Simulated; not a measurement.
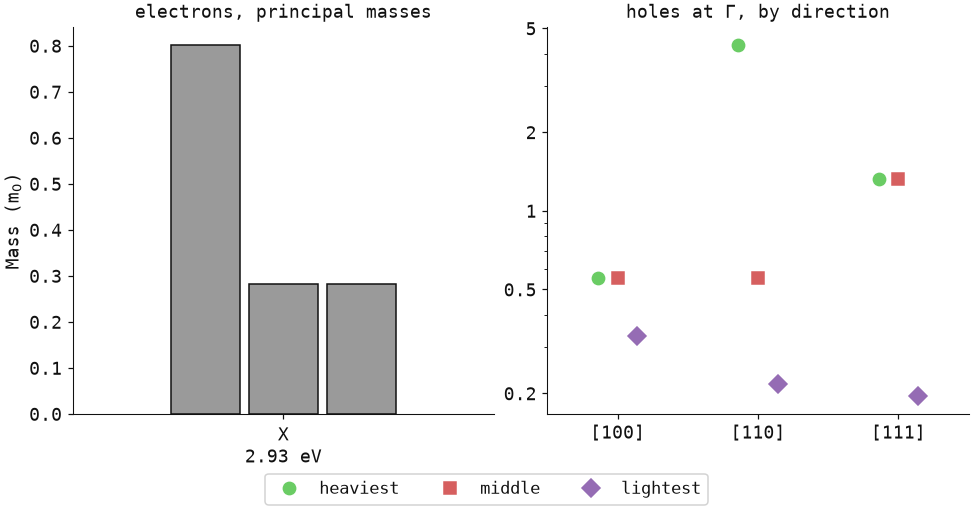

Effective masses at the band extrema of zincblende BeS, space group F-43m, 2 atoms in the primitive cell (cubic a = 4.850 Å), in units of the free-electron mass, from finite differences of the levels. Left, the three principal masses of each conduction valley, with its energy above the valence top; right, the masses of the bands that meet at the valence top.

Method: PBEsol, all-electron LAPW, no spin polarisation, no spin-orbit coupling, 8×8×8 k mesh.

Question: What are the masses of the lowest valley?

Answer: It lies at X, 2.93 eV above the valence top, with one mass of 0.801 and two of 0.281. Its 3 equivalent valleys give a density-of-states mass N^(2/3) (m1 m2 m3)^(1/3) = 0.829, and averaged over them a conductivity mass 3/(1/m1 + 1/m2 + 1/m3) = 0.359.

Question: How do the hole masses depend on direction?

Answer: Along [100] 0.552, 0.552 and 0.33; along [110] 4.33, 0.552 and 0.217; along [111] 1.32, 1.32 and 0.195.

LDA, GGA and most meta-GGA functionals understate gaps. Without spin-orbit coupling the bands that meet at the top aren't the heavy and light holes of experiment. An understated gap makes light masses too light.

The run behind this (2 atoms in its input) took 3 s of wall time on one thread of Intel Xeon Platinum 8375C (Ice Lake), with a peak memory of 0.24 GiB. Launch command: `dft run input.yaml --threads 1 --pin off --max-ram 3072MiB --backend cpu --events-out ev --progress --plain --runs-dir out`. The host was shared, and the program was a development build.
